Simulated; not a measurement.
# AlGaH (quartet): one geometry, many settings at distance Al1–Ga2 = 3.665 Å

What do other methods and options give for AlGaH (quartet) at this geometry, and how long do they take?

Program: an electronic-structure code, Gaussian basis. Level of theory: the settings change from run to run. These are calculated values, not measurements.

16 further runs of the same task are left out: 14 that didn't finish, 2 set aside as unsound or not needed.

## 1. The geometry

The geometry derives from a PBE0/def2-TZVP stationary point (not a proven minimum). One bond is set to the value named and the two fragments are kept rigid. No spin-orbit coupling is included. The filled d shell of Ga may be among the frozen orbitals whatever the setting's name suggests; the logs give the count.

3 atoms, charge 0, spin multiplicity 4.

Atoms are counted from 1 here; the program's logs count them from 0.

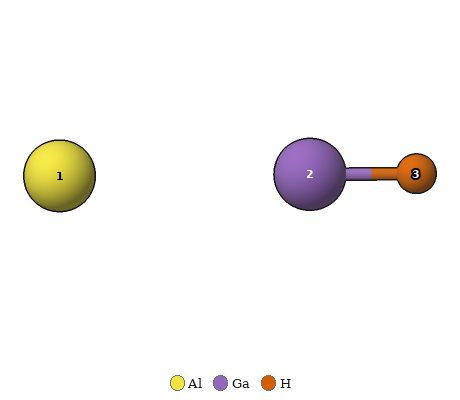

The structure; aluminium yellow, gallium purple, hydrogen orange; atoms are numbered from 1 in the order of the file.

## 2. MRCISD+Q(5,7)/cc-pVDZ

The input, in.yaml:

```yaml
crystal:
  periodic: [false, false, false]
  atoms:
    - {symbol: Al, position_ang: [0.000000, 0.000000, 2.962900]}
    - {symbol: Ga, position_ang: [0.000000, 0.000000, -0.702100]}
    - {symbol: H, position_ang: [0.000000, 0.000000, -2.260800]}
basis:
  gaussian: {orbitals: cc-pVDZ}
magnetization: {spin_polarized: false, initial_magnetization: 3}
hamiltonian: {pseudopotentials: {relativity: scalar}}
correlation: {method: fic_mrcisd_q, electrons: outside_noble_gas, active_space: {window: {electrons: 5, orbitals: 7}}}
```

Launch:

```
$ dft run in.yaml --threads 1 --pin off --events-out ev --progress --plain --max-ram 2393MiB
```

The log of the run, shortened:

```text
Functional definition: HF
  name "HF"
  cite "Fock, Z. Phys. 61, 126 (1930) doi:10.1007/BF01340294"
  parent pbe
[...]
548 factors; integrals over basis functions are off by at most 1.1e-3 eV
[...]
mean field -59348.48211895 eV, -2181.0164900252 hartree, gradient 5.9e-6 eV, S^2 3.750000; 18 other end points of the search recorded, 0 dependent functions left out
reference -59348.48211895 eV, -2181.0164900252 hartree; 24, 21 occupied and 26, 29 virtual orbitals, 548 factors
state -59349.32899024 eV, -2181.0476119714 hartree
contracted CI cycle   1: correlation 0.00000000 eV, 0.0000000000 hartree, residual 8.35e0 eV
contracted CI cycle   2: correlation -1.84344061 eV, -0.0677451930 hartree, residual 1.64e0 eV
contracted CI cycle   3: correlation -1.93869075 eV, -0.0712455709 hartree, residual 5.50e-1 eV
contracted CI cycle   4: correlation -1.95243464 eV, -0.0717506497 hartree, residual 2.65e-1 eV
contracted CI cycle   5: correlation -1.95571266 eV, -0.0718711146 hartree, residual 1.26e-1 eV
contracted CI cycle   6: correlation -1.95645271 eV, -0.0718983108 hartree, residual 6.41e-2 eV
contracted CI cycle   7: correlation -1.95666427 eV, -0.0719060857 hartree, residual 3.76e-2 eV
contracted CI cycle   8: correlation -1.95674888 eV, -0.0719091952 hartree, residual 2.21e-2 eV
contracted CI cycle   9: correlation -1.95676723 eV, -0.0719098693 hartree, residual 7.98e-3 eV
contracted CI cycle  10: correlation -1.95676932 eV, -0.0719099462 hartree, residual 2.53e-3 eV
contracted CI cycle  11: correlation -1.95676950 eV, -0.0719099528 hartree, residual 8.40e-4 eV
state -59349.32899024 eV, -2181.0476119714 hartree; corrected -59351.45311640 eV, -2181.1256721680 hartree
state -59349.28281174 eV, -2181.0459149426 hartree
contracted CI cycle   1: correlation 0.00000000 eV, 0.0000000000 hartree, residual 8.69e0 eV
contracted CI cycle   2: correlation -2.05305093 eV, -0.0754482299 hartree, residual 1.61e0 eV
contracted CI cycle   3: correlation -2.14060998 eV, -0.0786659657 hartree, residual 4.63e-1 eV
contracted CI cycle   4: correlation -2.14842017 eV, -0.0789529851 hartree, residual 1.74e-1 eV
contracted CI cycle   5: correlation -2.14980983 eV, -0.0790040542 hartree, residual 7.44e-2 eV
contracted CI cycle   6: correlation -2.15000690 eV, -0.0790112963 hartree, residual 2.87e-2 eV
contracted CI cycle   7: correlation -2.15003273 eV, -0.0790122454 hartree, residual 9.09e-3 eV
contracted CI cycle   8: correlation -2.15003554 eV, -0.0790123487 hartree, residual 3.34e-3 eV
contracted CI cycle   9: correlation -2.15003588 eV, -0.0790123613 hartree, residual 1.18e-3 eV
state -59349.28281174 eV, -2181.0459149426 hartree; corrected -59351.61188720 eV, -2181.1315068871 hartree
state -59349.28281174 eV, -2181.0459149426 hartree; corrected -59351.61188720 eV, -2181.1315068871 hartree
the orbitals are reached from a further start. From the first start the search ends at -59349.32895644 eV, -2181.0476107290 hartree
WARN: the results are in doubt because another end's mean lies 0.046 eV lower, and its corrected mean 0.159 eV higher
Total energy: -59351.61188720 eV, -2181.1315068871 hartree
Relativity: scalar
In doubt: another end's mean lies 0.046 eV lower, and its corrected mean 0.159 eV higher
```

Run time: 25 s. Hardware: 1 thread of Arm Neoverse V2, shared host.

From the report: 68 determinants; active occupations 1.91, 1.01, 0.85, 0.85, 0.17, 0.17, 0.05. Mind the lines of doubt at the end of the log.

## 3. MRCISD+Q(3,8)/6-31G

The input, in.yaml:

```yaml
crystal:
  periodic: [false, false, false]
  atoms:
    - {symbol: Al, position_ang: [0.000000, 0.000000, 2.962900]}
    - {symbol: Ga, position_ang: [0.000000, 0.000000, -0.702100]}
    - {symbol: H, position_ang: [0.000000, 0.000000, -2.260800]}
basis:
  gaussian: {orbitals: 6-31G}
magnetization: {spin_polarized: false, initial_magnetization: 3}
correlation: {method: fic_mrcisd_q, electrons: outside_noble_gas, active_space: {window: {electrons: 3, orbitals: 8}}}
```

The command is unchanged.

The log of the run, shortened:

```text
Functional definition: HF
  name "HF"
  cite "Fock, Z. Phys. 61, 126 (1930) doi:10.1007/BF01340294"
  parent pbe
[...]
420 factors; integrals over basis functions are off by at most 7.1e-4 eV
[...]
mean field -58920.03081762 eV, -2165.2711951164 hartree, gradient 7.6e-7 eV, S^2 3.750000; 23 other end points of the search recorded, 0 dependent functions left out
reference -58920.03081762 eV, -2165.2711951164 hartree; 24, 21 occupied and 20, 23 virtual orbitals, 420 factors
state -58920.25328665 eV, -2165.2793707022 hartree
contracted CI cycle   1: correlation 0.00000000 eV, 0.0000000000 hartree, residual 6.68e0 eV
contracted CI cycle   2: correlation -1.49118450 eV, -0.0548000197 hartree, residual 1.91e0 eV
contracted CI cycle   3: correlation -1.60784595 eV, -0.0590872490 hartree, residual 6.56e-1 eV
[...]
contracted CI cycle  14: correlation -1.45437708 eV, -0.0534473720 hartree, residual 1.01e-3 eV
contracted CI cycle  15: correlation -1.45437712 eV, -0.0534473733 hartree, residual 3.37e-4 eV
contracted CI cycle  16: correlation -1.45437712 eV, -0.0534473734 hartree, residual 1.48e-4 eV
contracted CI cycle  17: correlation -1.45437712 eV, -0.0534473735 hartree, residual 7.86e-5 eV
contracted CI cycle  18: correlation -1.45437712 eV, -0.0534473735 hartree, residual 6.50e-5 eV
contracted CI cycle  19: correlation -1.45437712 eV, -0.0534473735 hartree, residual 4.39e-5 eV
contracted CI cycle  20: correlation -1.45437712 eV, -0.0534473735 hartree, residual 1.85e-5 eV
state -58919.50656631 eV, -2165.2519292359 hartree; corrected -58921.49694766 eV, -2165.3250744016 hartree
state -58920.25328665 eV, -2165.2793707022 hartree; corrected -58922.02252569 eV, -2165.3443890376 hartree
the orbitals are reached from a further start. From the first start the search ends at -58920.25328658 eV, -2165.2793706996 hartree
Total energy: -58922.02252569 eV, -2165.3443890376 hartree
```

Run time: 26 s. Hardware: 1 thread of Arm Neoverse V2, shared host.

From the report: 31 determinants; active occupations 0.99, 0.81, 0.81, 0.19, 0.19, 0.01, 0.00, 0.00.

## 4. MP2 on UHF/6-31G

The input, in.yaml:

```yaml
crystal:
  periodic: [false, false, false]
  atoms:
    - {symbol: Al, position_ang: [0.000000, 0.000000, 2.962900]}
    - {symbol: Ga, position_ang: [0.000000, 0.000000, -0.702100]}
    - {symbol: H, position_ang: [0.000000, 0.000000, -2.260800]}
basis:
  gaussian: {orbitals: 6-31G}
magnetization: {spin_polarized: true, initial_magnetization: 3}
correlation: {method: mp2, electrons: outside_noble_gas}
scf: {lower_state_search: light}
output: {forces: true}
```

Same command.

The log of the run, shortened:

```text
Functional definition: HF
  name "HF"
  cite "Fock, Z. Phys. 61, 126 (1930) doi:10.1007/BF01340294"
  parent pbe
[...]
420 factors; integrals over basis functions are off by at most 7.1e-4 eV
[...]
mean field -58920.08251731 eV, -2165.2730950447 hartree, gradient 9.6e-7 eV, S^2 3.769299; 21 other end points of the search recorded, 0 dependent functions left out
19 core orbitals not correlated: weight in the atoms' cores, before any rotation towards them, 0.997 or more for the frozen orbitals, at most 0.002 for the correlated occupied ones
reference -58920.08251731 eV, -2165.2730950447 hartree; 5, 2 occupied and 20, 23 virtual orbitals, 420 factors
second order -1.03380172 eV of doubles, -0.00000000 eV of singles
[...]
Total energy: -58921.11631903 eV, -2165.3110865573 hartree
Atom 0 at     0.000000     0.000000     2.962900 Å, force    -0.000000    -0.000000    -0.320478 eV/Å
Atom 1 at     0.000000     0.000000    -0.702100 Å, force     0.000000     0.000000     0.840778 eV/Å
Atom 2 at     0.000000     0.000000    -2.260800 Å, force    -0.000000    -0.000000    -0.520300 eV/Å
Dipole moment:     0.000000    -0.000000     0.182966 e Å
```

It took 4.3 s on 1 thread of Arm Neoverse V2, shared host.

From the report: ⟨S²⟩ of the determinant 3.769 (pure quartet: 3.75).

## 5. MP2 on UHF/STO-3G

The input, in.yaml:

```yaml
crystal:
  periodic: [false, false, false]
  atoms:
    - {symbol: Al, position_ang: [0.000000, 0.000000, 2.962900]}
    - {symbol: Ga, position_ang: [0.000000, 0.000000, -0.702100]}
    - {symbol: H, position_ang: [0.000000, 0.000000, -2.260800]}
basis:
  gaussian: {orbitals: STO-3G}
magnetization: {spin_polarized: true, initial_magnetization: 3}
hamiltonian: {pseudopotentials: {relativity: none}}
correlation: {method: mp2, electrons: all}
```

Launched as before.

The log of the run:

```text
Functional definition: HF
  name "HF"
  cite "Fock, Z. Phys. 61, 126 (1930) doi:10.1007/BF01340294"
  parent pbe
  exchange = exact_x
  correlation = 0
275 factors; integrals over basis functions are off by at most 6.5e-5 eV
mean field evaluation 1: about -58235.1574 eV, gradient 1.3e1 eV
mean field evaluation 2: about -58235.1639 eV, gradient 1.3e1 eV
mean field evaluation 4: about -58240.5561 eV, gradient 1.0e1 eV
mean field evaluation 8: about -58245.7975 eV, gradient 6.0e-1 eV
mean field evaluation 16: about -58245.8095 eV, gradient 7.4e-3 eV
mean field evaluation 32: about -58245.9132 eV, gradient 1.3e-1 eV
mean field evaluation 64: about -58242.9884 eV, gradient 2.9e0 eV
mean field evaluation 96: about -58245.8075 eV, gradient 2.7e-2 eV
mean field -58245.92660904 eV, -2140.4983223751 hartree, gradient 4.7e-6 eV, S^2 3.789647; 9 other end points of the search recorded, 0 dependent functions left out
reference -58245.92660904 eV, -2140.4983223751 hartree; 24, 21 occupied and 4, 7 virtual orbitals, 275 factors
second order -1.14167302 eV of doubles, -0.00000000 eV of singles
Total energy: -58247.06828206 eV, -2140.5402780846 hartree
```

Run time: 1.1 s. Hardware: 1 thread of Arm Neoverse V2, shared host.

From the report: ⟨S²⟩ of the determinant 3.790 (pure quartet: 3.75).

## 6. HF/6-31G

Edit in.yaml of step 5 so:

```diff
@@ -7,5 +7,6 @@
 basis:
-  gaussian: {orbitals: STO-3G}
+  gaussian: {orbitals: 6-31G}
 magnetization: {spin_polarized: true, initial_magnetization: 3}
-hamiltonian: {pseudopotentials: {relativity: none}}
-correlation: {method: mp2, electrons: all}
+hamiltonian: {xc: hf}
+scf: {lower_state_search: off}
+output: {orbitals: {seedname: orbitals}}
```

Same command.

The log of the run:

```text
Functional definition: HF
  name "HF"
  cite "Fock, Z. Phys. 61, 126 (1930) doi:10.1007/BF01340294"
  parent pbe
  exchange = exact_x
  correlation = 0
these checks for a lower state are left out or cut short: stability, starts, cluster_reference, orbital_swaps, neighbouring_geometries, increment
420 factors; integrals over basis functions are off by at most 7.1e-4 eV
mean field evaluation 1: about -58918.8318 eV, gradient 5.1e0 eV
mean field evaluation 2: about -58918.8456 eV, gradient 5.1e0 eV
mean field evaluation 4: about -58919.4399 eV, gradient 1.0e0 eV
mean field evaluation 8: about -58919.4839 eV, gradient 1.5e-1 eV
mean field evaluation 16: about -58919.4849 eV, gradient 5.7e-3 eV
mean field -58920.08251731 eV, -2165.2730950447 hartree, gradient 9.6e-7 eV, S^2 3.769299; 0 other end points of the search recorded, 0 dependent functions left out
reference -58920.08251731 eV, -2165.2730950447 hartree; 24, 21 occupied and 20, 23 virtual orbitals, 420 factors
Total energy: -58920.08251731 eV, -2165.2730950447 hartree
Checks for a lower state left out: stability, starts, cluster_reference, orbital_swaps, neighbouring_geometries, increment
```

Run time: 0.57 s. Hardware: 1 thread of Arm Neoverse V2, shared host.

From the report: ⟨S²⟩ of the determinant 3.769 (pure quartet: 3.75).

[end of part 1 of 2]
